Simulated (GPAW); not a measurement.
CdSe (F-43m), treated twice.

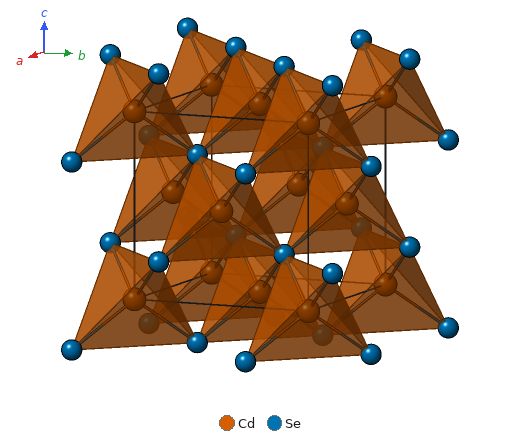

The structure (cadmium orange, selenium blue). Some periodic images of atoms are drawn too.

It takes space group F-43m (No. 216, cubic). The conventional cell has a = 6.141 Å, b = 6.141 Å, c = 6.141 Å, α = 90.00°, β = 90.00°, γ = 90.00°. Cd has 4 Se at 2.66 Å nearest. Nearest to Se lie 4 Cd at 2.66 Å. Farther neighbours and most contacts between anions are not listed.

```xyz
2
Lattice="0.0000 3.0703 3.0703 3.0703 0.0000 3.0703 3.0703 3.0703 0.0000" Properties=species:S:1:pos:R:3 pbc="T T T"
Cd    0.0000    0.0000    0.0000
Se    4.6054    4.6054    4.6054
```

The cell and positions are those that the Materials Project relaxed with its own functionals (PBE, PBE+U or r2SCAN), kept fixed.

The first (GPAW, G0W0 on PBE, PAW, 4×4×4 mesh, 241 bands, screening to 150 eV, Godby-Needs plasmon pole) moved the gap on the mesh from 0.54 eV to 1.29 eV.

Question: What gap does the second give (GPAW, G0W0 with rALDA vertex on PBE, PAW, 4×4×4 mesh, 112 bands, screening to 90 eV, Godby-Needs plasmon pole)?

1.31 eV, that is +0.03 eV from the first. 

These stock PAW sets were not made for GW; the filled d or f shell of Se lies in the frozen core, which bears on start and correction.

In the G0W0 with rALDA vertex run levels were corrected at 1 k point alone, so a gap called «on the mesh» is the least over those, and an edge elsewhere would be missed.

Measured cost of this study's runs, whether or not they are used above (GPAW, PBE, CdSe, 2 atoms, k-mesh 4×4×4, cutoff 450 eV), all on 4 MPI ranks of AMD EPYC 7R43 (Zen 3), shared host:

| run | bands | screening cutoff | frequencies | wall time |
| --- | --- | --- | --- | --- |
| states at fixed density | 251 | – | – | 15 s |
| GW | 241 | 150 eV | plasmon pole | 11 min |
| GW | 112 | 90 eV | plasmon pole | 2.6 min |

Each time is that of one step. Some steps read the files of earlier runs, which need not all be listed here.

[Paths, hosts, dates, memory and timing lines, banners, echoed tables and standing remarks are left out of the program output.]

[Logs are printed without paths, hosts, clocks, repeated set-up lines and the standing remarks that a program may print on its own settings, such as how far it seeks lower states.]

[Runs of the session that timed out or met a known fault of the program may be left out.]

[Hosts, paths, dates, database ids (printed as entryN), source tags and the programs' standing remarks are cut or masked in the printed files.]
